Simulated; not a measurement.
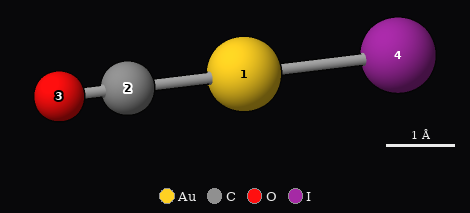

Fig. 1: The structure as given in the input (ball-and-stick view, seen at a tilt; atoms are numbered from 1 in the order of the input). Sticks mark near contacts.

Run report: CAuIO, single-point calculation

CAuIO (Au(CO)I), computed with RHF-MP2, frozen core/def2-QZVPP.

The geometry comes from this level: PBE0-D4/def2-SVP.

### Output
```
Functional definition: HF
  name "HF"
  cite "Fock, Z. Phys. 61, 126 (1930) doi:10.1007/BF01340294"
  parent pbe
  exchange = exact_x
  correlation = 0
these checks for a lower state are left out or cut short: starts
1810 factors; integrals over basis functions are off by at most 1.2e-3 eV
mean field evaluation 1: about -14810.3258 eV, gradient 2.9e1 eV
mean field evaluation 2: about -14811.3487 eV, gradient 1.3e0 eV
mean field evaluation 4: about -14811.7696 eV, gradient 3.3e-2 eV
mean field evaluation 8: about -14811.7697 eV, gradient 2.9e-6 eV
mean field -14811.76967128 eV, -544.3224956414 hartree, gradient 1.3e-6 eV, S^2 0.000000; 0 other end points of the search recorded, 0 dependent functions left out
6 core orbitals not correlated: weight in the atoms' cores, before any rotation towards them, 1.000 or more for the frozen orbitals, at most 0.000 for the correlated occupied ones
reference -14811.76967128 eV, -544.3224956414 hartree; 23, 23 occupied and 255, 255 virtual orbitals, 1810 factors
second order -48.38639423 eV of doubles, -0.00000000 eV of singles
Total energy: -14860.15606550 eV, -546.1006628317 hartree
Checks for a lower state left out: starts
```

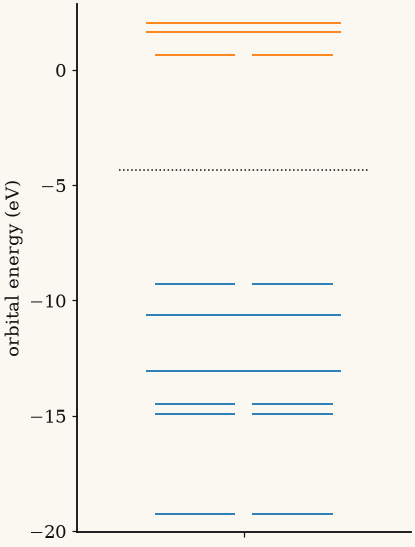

Fig. 2: Orbital energies near the frontier; the dotted line parts filled from empty levels, and levels within 0.02 eV of each other stand side by side. Highest filled −9.31 eV, lowest empty 0.66 eV, 9.97 eV apart.

This output came from the following input.

### The input
```yaml
crystal:
  periodic: [false, false, false]
  atoms:
    - {symbol: Au, position_ang: [-0.005478, 0.001874, -0.608088]}
    - {symbol: C, position_ang: [0.010814, -0.003502, 1.318500]}
    - {symbol: O, position_ang: [0.020786, -0.006860, 2.449584]}
    - {symbol: I, position_ang: [-0.026122, 0.008488, -3.159996]}
basis:
  gaussian: {orbitals: "def2-QZVPP.json", initial_orbitals: start.molden}
correlation: {method: mp2}
scf: {omitted_lower_state_checks: [starts]}
output: {orbitals: {seedname: orbitals}}
```

Launch command:
```bash
dft run in.yaml --threads 2 --pin off --events-out ev --progress --plain --max-ram 4352MiB
```

### Results in brief

```tsv
quantity	value
outcome	converged
total energy	−14860.1561 eV
mean-field energy	−14811.7697 eV
SCF solution under orbital rotations	stable
HOMO	−9.31 eV
LUMO	0.66 eV
hardware	2 threads of Intel Xeon @ 2.90GHz, 163 GiB of memory available, shared host
wall time	16 s (CPU time 29 s)
peak memory	0.85 GiB
```
